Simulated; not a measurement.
# CH₂ (singlet): correlated methods under varied settings

What do other methods and options give for CH₂ (singlet) at this geometry, and how long do they take?

Program: an electronic-structure code, Gaussian basis. Level of theory: the settings change from run to run. These are calculated values, not measurements.

14 further runs of the same task are left out: 1 for a mislabelled method, 3 that didn't finish, 10 set aside as unsound or not needed.

## (1) The geometry

The geometry is a PBE0/def2-TZVP stationary point (not a proven minimum).

3 atoms, charge 0, spin multiplicity 1.

Atoms are counted from 1 here; the program's logs count them from 0.

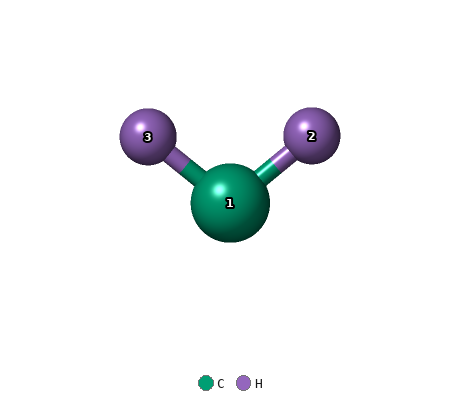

The structure; carbon teal, hydrogen purple; atoms are numbered from 1 in the order of the file.

## (2) CCSD(T) on UHF/pcseg-2

File in.yaml:

```yaml
crystal:
  periodic: [false, false, false]
  atoms:
    - {symbol: C, position_ang: [0.000000, -0.101062, 0.000000]}
    - {symbol: H, position_ang: [0.000000, 0.602132, -0.862093]}
    - {symbol: H, position_ang: [0.000000, 0.602132, 0.862093]}
basis:
  gaussian: {orbitals: pcseg-2}
magnetization: {spin_polarized: true, initial_magnetization: 0}
correlation: {method: ccsd_t, electrons: valence}
```

Command:

```bash
> dft run in.yaml --threads 1 --pin off --events-out ev --progress --plain --max-ram 2393MiB
```

Standard output, cut to the lines that bear on the results:

```text
Functional definition: HF
  name "HF"
  cite "Fock, Z. Phys. 61, 126 (1930) doi:10.1007/BF01340294"
  parent pbe
[...]
331 factors; integrals over basis functions are off by at most 1.0e-3 eV
[...]
mean field -1058.76057310 eV, -38.9087334076 hartree, gradient 1.4e-6 eV, S^2 0.712352; 9 other end points of the search recorded, 0 dependent functions left out
determinant -1058.76057310 eV, -38.9087334076 hartree, with singles and doubles -1062.74800233 eV, -39.0552687292 hartree
determinant -1057.92452123 eV, -38.8780090682 hartree, with singles and doubles -1062.21410459 eV, -39.0356483493 hartree
determinant -1058.76057310 eV, -38.9087334076 hartree, with singles and doubles -1062.69607046 eV, -39.0533602681 hartree
determinant -1057.92452123 eV, -38.8780090682 hartree, with singles and doubles -1062.14697406 eV, -39.0331813477 hartree
determinant -1058.27283210 eV, -38.8908092565 hartree, with singles and doubles -1062.76371744 eV, -39.0558462490 hartree
determinant -1058.27283210 eV, -38.8908092565 hartree, with singles and doubles -1062.66738024 eV, -39.0523059222 hartree
1 core orbitals not correlated: weight in the atoms' cores, before any rotation towards them, 1.000 or more for the frozen orbitals, at most 0.000 for the correlated occupied ones
reference -1058.76057310 eV, -38.9087334076 hartree; 3, 3 occupied and 54, 54 virtual orbitals, 331 factors
second order -3.33163492 eV of doubles, -0.00000000 eV of singles
cycle   1  -3.93549868 eV  change   -1.3e-6 eV  update   2.9e-6
perturbative correction -0.09848438 eV, -0.0036192343 hartree
Total energy: -1062.79455616 eV, -39.0569795507 hartree
```

It took 4.5 s on 1 thread of Intel Xeon Platinum 8375C at 2.90GHz, shared host.

From the report: ⟨S²⟩ of the determinant 0.712 (pure singlet: 0.00); correlation -4.0340 eV; T1 0.047; largest double amplitude 0.04. The determinant is far from a pure spin state, so its energy mixes those of several spin states (harmless only where they are near-degenerate, as at dissociation).

## (3) CCSDT(Q) on RHF/6-31G

Edit in.yaml of step 2 so:

```diff
@@ -7,4 +7,4 @@
 basis:
-  gaussian: {orbitals: pcseg-2}
-magnetization: {spin_polarized: true, initial_magnetization: 0}
-correlation: {method: ccsd_t, electrons: valence}
+  gaussian: {orbitals: 6-31G}
+magnetization: {spin_polarized: false}
+correlation: {method: ccsdt_q, electrons: valence}
```

Launched as before.

Standard output, cut to the lines that bear on the results:

```text
Functional definition: HF
  name "HF"
  cite "Fock, Z. Phys. 61, 126 (1930) doi:10.1007/BF01340294"
  parent pbe
[...]
288 factors; integrals over basis functions are off by at most 4.2e-8 eV
[...]
mean field -1057.24012907 eV, -38.8528581203 hartree, gradient 1.6e-6 eV, S^2 0.000000; 0 other end points of the search recorded, 0 dependent functions left out; unrestricted orbitals would lower it
1 core orbitals not correlated: weight in the atoms' cores, before any rotation towards them, 1.000 or more for the frozen orbitals, at most 0.000 for the correlated occupied ones
reference -1057.24012907 eV, -38.8528581203 hartree; 3, 3 occupied and 9, 9 virtual orbitals, 288 factors
second order -1.77979209 eV of doubles, -0.00000000 eV of singles
cycle   1  -2.15207167 eV  change   -3.7e-1 eV  update   5.2e-2
[...]
cycle  14  -2.44009648 eV  change   -3.8e-7 eV  update   1.2e-7
perturbative correction -0.00242055 eV, -0.0000889537 hartree
Total energy: -1059.68264610 eV, -38.9426189656 hartree
```

It took 0.33 s on 1 thread of Intel Xeon Platinum 8375C at 2.90GHz, shared host.

From the report: correlation -2.4425 eV; T1 0.009; largest double amplitude 0.18.

## (4) CCSDT/6-31G

Edit in.yaml of step 3 so:

```diff
@@ -8,3 +8,5 @@
   gaussian: {orbitals: 6-31G}
-magnetization: {spin_polarized: false}
-correlation: {method: ccsdt_q, electrons: valence}
+magnetization: {spin_polarized: true, initial_magnetization: 0}
+hamiltonian: {xc: {name: B3LYP}}
+correlation: {method: ccsdt, electrons: valence}
+accuracy: high
```

The command is unchanged.

Standard output, cut to the lines that bear on the results:

```text
Functional definition: B3LYP
  name "B3LYP"
  cite "Stephens, Devlin, Chabalowski & Frisch, J. Phys. Chem. 98, 11623 (1994) doi:10.1021/j100096a001"
  cite "Becke, Phys. Rev. A 38, 3098 (1988) doi:10.1103/PhysRevA.38.3098"
  cite "Lee, Yang & Parr, Phys. Rev. B 37, 785 (1988) doi:10.1103/PhysRevB.37.785"
  cite "Vosko, Wilk & Nusair, Can. J. Phys. 58, 1200 (1980) doi:10.1139/p80-159"
[...]
295 factors; integrals over basis functions are off by at most 3.5e-9 eV
[...]
mean field -1064.67125376 eV, -39.1259469156 hartree, gradient 7.8e-8 eV, S^2 0.656910; 5 other end points of the search recorded, 0 dependent functions left out
1 core orbitals not correlated: weight in the atoms' cores, before any rotation towards them, 1.000 or more for the frozen orbitals, at most 0.000 for the correlated occupied ones
reference -1057.73761323 eV, -38.8711403258 hartree; 3, 3 occupied and 9, 9 virtual orbitals, 295 factors
second order -1.59393553 eV of doubles, -0.03716491 eV of singles
cycle   1  -1.93536867 eV  change   -3.1e-1 eV  update   4.1e-2
[...]
cycle  30  -1.92853079 eV  change   4.4e-10 eV  update  3.4e-10
Total energy: -1059.66614401 eV, -38.9420125250 hartree
```

Run time: 2 s. Hardware: 1 thread of Intel Xeon Platinum 8375C at 2.90GHz, shared host.

From the report: ⟨S²⟩ of the determinant 0.657 (pure singlet: 0.00); correlation -1.9285 eV; T1 0.162; largest double amplitude 0.26. The determinant is far from a pure spin state, so its energy mixes those of several spin states (harmless only where they are near-degenerate, as at dissociation). The orbitals are Kohn-Sham ones, so correlation energy and T1 don't compare with those on Hartree-Fock orbitals.

## (5) CCSDT(Q)/B/def2-SVP

Edit in.yaml of step 4 so:

```diff
@@ -7,6 +7,6 @@
 basis:
-  gaussian: {orbitals: 6-31G}
+  gaussian: {orbitals: def2-SVP}
 magnetization: {spin_polarized: true, initial_magnetization: 0}
-hamiltonian: {xc: {name: B3LYP}}
-correlation: {method: ccsdt, electrons: valence}
+hamiltonian: {xc: {name: r2SCAN}}
+correlation: {method: ccsdt_q_b, electrons: all}
 accuracy: high
```

The command is unchanged.

Standard output, cut to the lines that bear on the results:

```text
Functional definition: r2SCAN
  name "r2SCAN"
  cite "Furness, Kaplan, Ning, Perdew & Sun, J. Phys. Chem. Lett. 11, 8208 (2020) doi:10.1021/acs.jpclett.0c02405"
  cite "Furness, Kaplan, Ning, Perdew & Sun, J. Phys. Chem. Lett. 11, 9248 (2020) doi:10.1021/acs.jpclett.0c03077"
  parent r2scan
[...]
479 factors; integrals over basis functions are off by at most 2.5e-9 eV
[...]
mean field -1063.44575093 eV, -39.0809105173 hartree, gradient 3.7e-8 eV, S^2 0.743948; 8 other end points of the search recorded, 0 dependent functions left out
reference -1057.48172299 eV, -38.8617365330 hartree; 4, 4 occupied and 20, 20 virtual orbitals, 479 factors
second order -2.78168624 eV of doubles, -0.06082430 eV of singles
cycle   1  -3.24270049 eV  change   -4.0e-1 eV  update   4.4e-2
[...]
cycle  40  -3.41613926 eV  change  -2.6e-10 eV  update  3.9e-10
perturbative correction -0.00564605 eV, -0.0002074883 hartree
Total energy: -1060.90350829 eV, -38.9874848235 hartree
```

Wall time 9 s (1 thread of Intel Xeon Platinum 8375C at 2.90GHz, shared host).

From the report: ⟨S²⟩ of the determinant 0.744 (pure singlet: 0.00); correlation -3.4218 eV; T1 0.163; largest double amplitude 0.28. The determinant is far from a pure spin state, so its energy mixes those of several spin states (harmless only where they are near-degenerate, as at dissociation). The orbitals are Kohn-Sham ones, so correlation energy and T1 don't compare with those on Hartree-Fock orbitals.

## (6) CCSDTQ on UHF/STO-3G

File in.yaml:

```yaml
crystal:
  periodic: [false, false, false]
  atoms:
    - {symbol: C, position_ang: [0.000000, -0.101062, 0.000000]}
    - {symbol: H, position_ang: [0.000000, 0.602132, -0.862093]}
    - {symbol: H, position_ang: [0.000000, 0.602132, 0.862093]}
basis:
  gaussian: {orbitals: STO-3G, point_charges: [{charge: -0.50, position_ang: [4.626, -0.435, 0.437]}]}
magnetization: {spin_polarized: true, initial_magnetization: 0}
correlation: {method: ccsdtq, electrons: outside_noble_gas}
accuracy: high
scf: {lower_state_search: off}
output: {forces: true}
```

Launched as before.

Standard output, cut to the lines that bear on the results:

```text
Functional definition: HF
  name "HF"
  cite "Fock, Z. Phys. 61, 126 (1930) doi:10.1007/BF01340294"
  parent pbe
[...]
92 factors; integrals over basis functions are off by at most 4.2e-9 eV
[...]
mean field -1044.88351252 eV, -38.3987608375 hartree, gradient 3.5e-8 eV, S^2 0.730023; 1 other end points of the search recorded, 0 dependent functions left out
1 core orbitals not correlated: weight in the atoms' cores, before any rotation towards them, 1.000 or more for the frozen orbitals, at most 0.000 for the correlated occupied ones
reference -1044.88351252 eV, -38.3987608375 hartree; 3, 3 occupied and 3, 3 virtual orbitals, 92 factors
second order -0.76067811 eV of doubles, -0.00000000 eV of singles
cycle   1  -1.02252128 eV  change   -2.6e-1 eV  update   4.1e-2
[...]
cycle  31  -0.94249265 eV  change  -1.5e-10 eV  update  1.3e-10
[...]
Total energy: -1045.82600517 eV, -38.4333968036 hartree
Atom 0 at     0.000000    -0.101062     0.000000 Å, force    -0.121406    -2.283233     0.006123 eV/Å
Atom 1 at     0.000000     0.602132    -0.862093 Å, force     0.069163     1.137667    -0.986416 eV/Å
Atom 2 at     0.000000     0.602132     0.862093 Å, force     0.063406     1.124608     0.982420 eV/Å
Dipole moment:     0.015861     0.274178     0.001771 e Å
Checks for a lower state left out: starts, cluster_reference, orbital_swaps, neighbouring_geometries, increment
```

Wall time 30 s (1 thread of Intel Xeon Platinum 8375C at 2.90GHz, shared host).

From the report: ⟨S²⟩ of the determinant 0.730 (pure singlet: 0.00); correlation -0.9425 eV; T1 0.170; largest double amplitude 0.30. The determinant is far from a pure spin state, so its energy mixes those of several spin states (harmless only where they are near-degenerate, as at dissociation).

## (7) All runs side by side

| level | correlated | functions | energy (eV) | time |
| --- | --- | --- | --- | --- |
| CCSD(T) on UHF/pcseg-2 | valence | 58 | -1062.7946 | 4.5 s |
| CCSDT(Q) on RHF/6-31G | valence | 13 | -1059.6826 | 0.33 s |
| CCSDT/6-31G (on B3LYP orbitals) | valence | 13 | -1059.6661 | 2 s |
| CCSDT(Q)/B/def2-SVP (on r2SCAN orbitals) | all | 24 | -1060.9035 | 9 s |
| CCSDTQ on UHF/STO-3G (beside a point charge) | outside noble gas | 7 | -1045.8260 | 30 s |

## (8) What came out

```
quantity                                               value
    runs                                                   5
quickest                       CCSDT(Q) on RHF/6-31G, 0.33 s
 slowest  CCSDTQ on UHF/STO-3G (beside a point charge), 30 s
```

What this shows: Total energies in different bases, with other cores or another treatment of relativity can't be set against each other. CCSDTQ on UHF/STO-3G (beside a point charge) took 89 times as long as CCSDT(Q) on RHF/6-31G; the jobs differ in more than the method.
